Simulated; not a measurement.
# Which axis? Three views of RbCu₂Br₃

RbCu₂Br₃, orthorhombic, space group Cmcm (No. 63), a = 10.183 Å, b = 12.893 Å and c = 5.204 Å. The picture shows the structure after relaxing cell and atoms with r²SCAN.

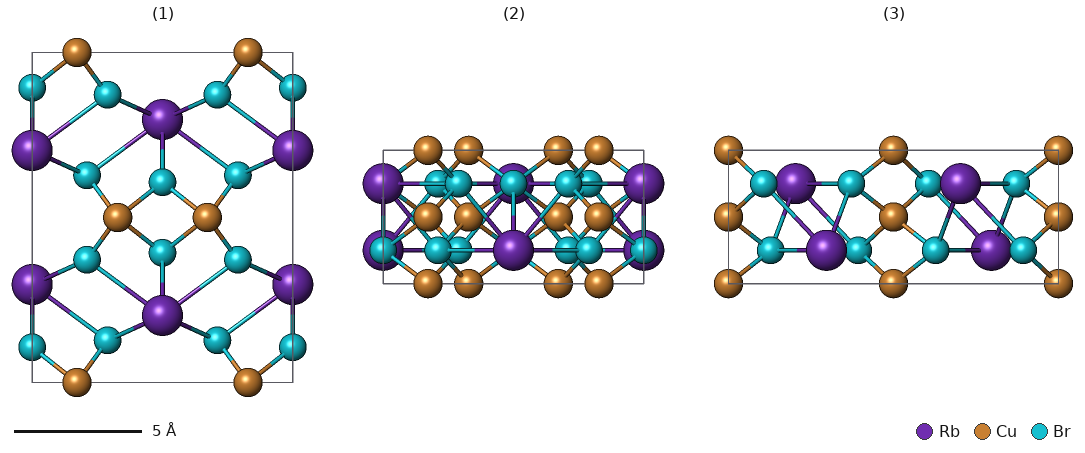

**Panel (1) looks down which axis?** Down c: its outline is spanned by a and b (10.18 by 12.89 Å), which the scale bar confirms.

**Panel (2) looks down which axis?** Down b: its outline is spanned by a and c (10.18 by 5.20 Å), which the scale bar confirms.

**Panel (3) looks down which axis?** Down a: its outline is spanned by b and c (12.89 by 5.20 Å), which the scale bar confirms.

Atoms that lie behind one another merge in such a view: the 38 balls drawn show at 21 places down a, 26 places down b and 26 places down c.

The run says nothing on whether this crystal structure is the stable one.

Measured cost: 9.5 min on 1 thread of Arm Neoverse N1, shared host (cell relaxation, r2SCAN, RbCu2Br3, 12 atoms, k-mesh 4×4×5, cutoff 500 eV).
